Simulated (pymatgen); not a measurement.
# Ba₁₄Na₁₄CaN₆: X-ray and neutron lines compared

Ba₁₄Na₁₄CaN₆, cubic, space group Fm3̄m (No. 225), a = 17.924 Å (computed by DFT). Both patterns were computed from this one structure by kinematic theory, for Cu Kα radiation (1.5418 Å) and neutrons of 1.1545 Å (nuclear scattering alone). The axis Q = 4π sin θ/λ doesn’t depend on the wavelength, so lines of the same planes stand at the same place.

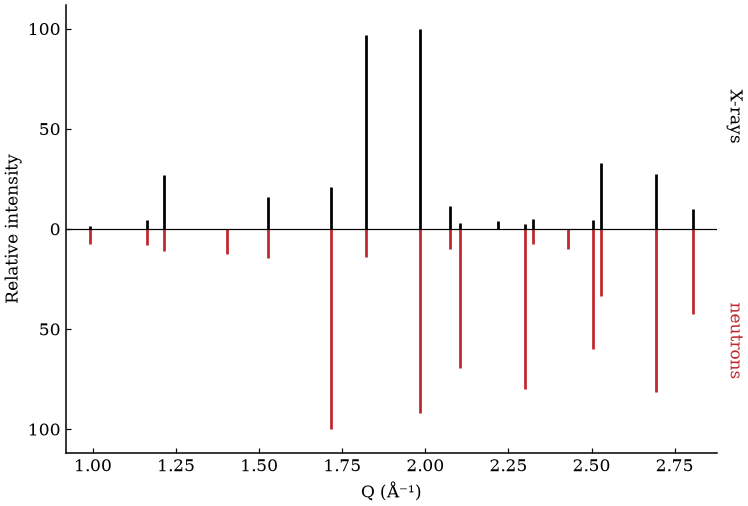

In the range that both cover, (440) (d = 3.169 Å) is the strongest line with X-rays and (422) (d = 3.659 Å) with neutrons. (422) goes from 21 % with X-rays to 100 % with neutrons. (511) goes from 97 % with X-rays to 14 % with neutrons. X-rays scatter from electrons, so Ba with 56 of them outweighs N with 7, and the atoms' scattering falls off towards high Q. Neutrons scatter from nuclei, without such a fall-off, and with scattering lengths that have nothing to do with the number of electrons: 5.1 fm for Ba, 4.7 fm for Ca, 3.6 fm for Na and 9.4 fm for N. The X-ray pattern was computed with B factors of 0.7 to 1.3 Å², the neutron pattern with the atoms at rest. Both patterns are scaled to their strongest line in the range shown, and some weak lines are left out. Whether Ba₁₄Na₁₄CaN₆ takes this structure at room conditions isn't tested here.

What the underlying runs cost (pymatgen, Ba14Na14CaN6), all on 1 thread of Arm Neoverse V2, shared host:

| run | wall time |
| --- | --- |
| X-ray powder pattern | 1.3 s |
| neutron powder pattern | 1.3 s |
